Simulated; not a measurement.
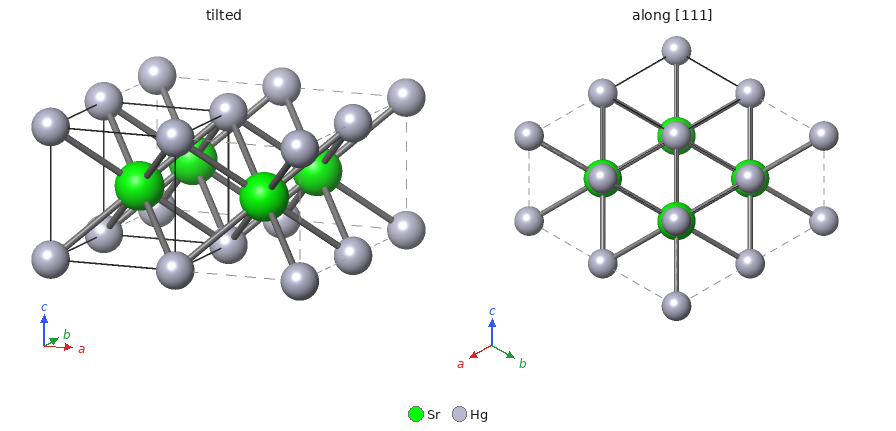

View slightly off an axis and along [111], drawn as a ball-and-stick model. The conventional unit cell (solid box) is repeated to 2×2×1 cells. Cell: a = 3.963 Å, b = 3.963 Å, c = 3.963 Å, α = 90.00°, β = 90.00°, γ = 90.00°.

- Its composition is SrHg.
- The atoms follow space group Pm-3m (No. 221); the Bravais lattice is primitive cubic.
- Prototype: caesium chloride (CsCl, B2) type.
- With Z = 1, the cell contains 1 Sr, 1 Hg.
- The neighbours of Sr are eight Hg in a cubic arrangement at about 3.4 Å. Around each Hg lie eight Sr in a cubic arrangement at about 3.4 Å.
- The bonds build a three-dimensional framework.

The model was built from a structure listed in the Materials Project. Earlier steps of the study may have refined or changed the cell and positions. The program was used for an electronic-structure calculation on it.

Timing: the run behind this (2 atoms in its input) needed 16 s (wall time) on one thread (processor not recorded). Command: `dft run input.yaml --threads 1 --pin off --max-ram 2048MiB --backend cpu --events-out ev --progress --plain --runs-dir out`. The program was a development build.
